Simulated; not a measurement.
The system is NaH (Fm-3m), space group Fm-3m.

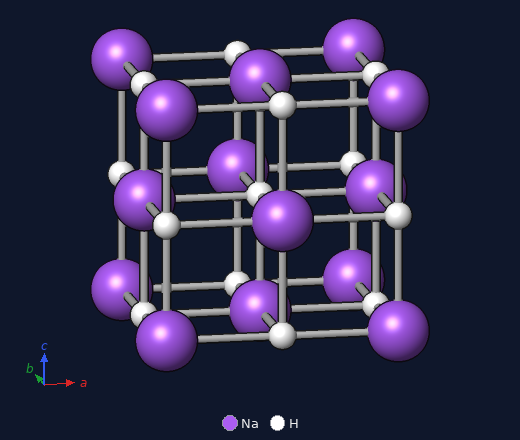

The structure (sodium purple, hydrogen white). Some periodic images of atoms are drawn too.

The structure is cubic, space group Fm-3m (No. 225). Conventional cell: a = 4.832 Å, b = 4.832 Å, c = 4.832 Å, α = 90.00°, β = 90.00°, γ = 90.00°. Na has 6 H at 2.42 Å nearest. Nearest to H lie 6 Na at 2.42 Å. Farther neighbours are not listed.

```
Na H
1.0
     0.00000    2.41609    2.41609
     2.41609    0.00000    2.41609
     2.41609    2.41609    0.00000
Na H
1 1
Direct
  0.00000 0.00000 0.00000
  0.50000 0.50000 0.50000
```

Method: DFT PBE, scalar-relativistic, plane waves, PAW; PAW set soft_1. Settings: cutoff 360 eV, 8×8×8 k-mesh, 2×2×2 q-mesh, fixed occupations, PAW set soft 1.

Interpolated from a 2×2×2 q mesh, rough between the solved points, with the LO-TO term (at Γ the limit along the path; where Γ stands inside the path, tables give the limit on arrival).

**Question.** What does the calculation give for the phonon branches?

With 2 atoms in the cell there are 6 branches, three of them acoustic and zero at Γ. The masses differ by a factor of 22.8 (Na against H): the 3 top branches, three for each H, split off, and on this path no mode lies between 237 and 493 cm⁻¹. The highest branch reaches 889 cm⁻¹ on this path, at Γ. No branch goes imaginary on this path.

The phonon branches at the labelled points (cm⁻¹):

```
    point  branch 1  branch 2  branch 3  branch 4  branch 5  branch 6
        Γ         0         0         0       493       493       889
        X       137       137       199       667       667       840
        U       130       175       188       640       734       781
jump to K       130       175       188       640       734       781
        Γ         0         0         0       493       493       889
        L       119       119       237       566       566       881
        W       151       176       176       677       743       743
        X       137       137       199       667       667       840
```

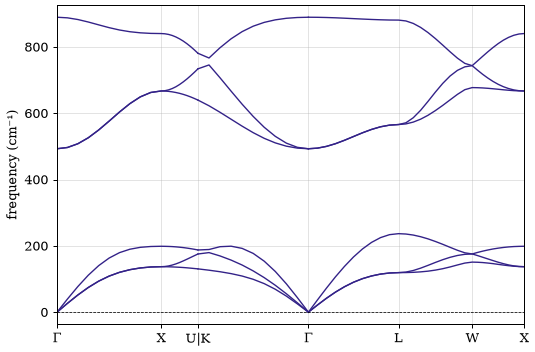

Phonon branches along the path.

Cost of the run (DFPT phonons, PBE, NaH, 2 atoms, k-mesh 8×8×8, cutoff 360 eV, q-mesh 2×2×2): 4.7 s of wall time on 4 threads of Arm Neoverse V1, shared host.

[Logs are printed without paths, hosts, clocks, repeated set-up lines and the standing remarks that a program may print on its own settings, such as how far it seeks lower states.]

[Hosts, paths, dates, database ids (printed as entryN), source tags and the programs' standing remarks are cut or masked in the printed files.]
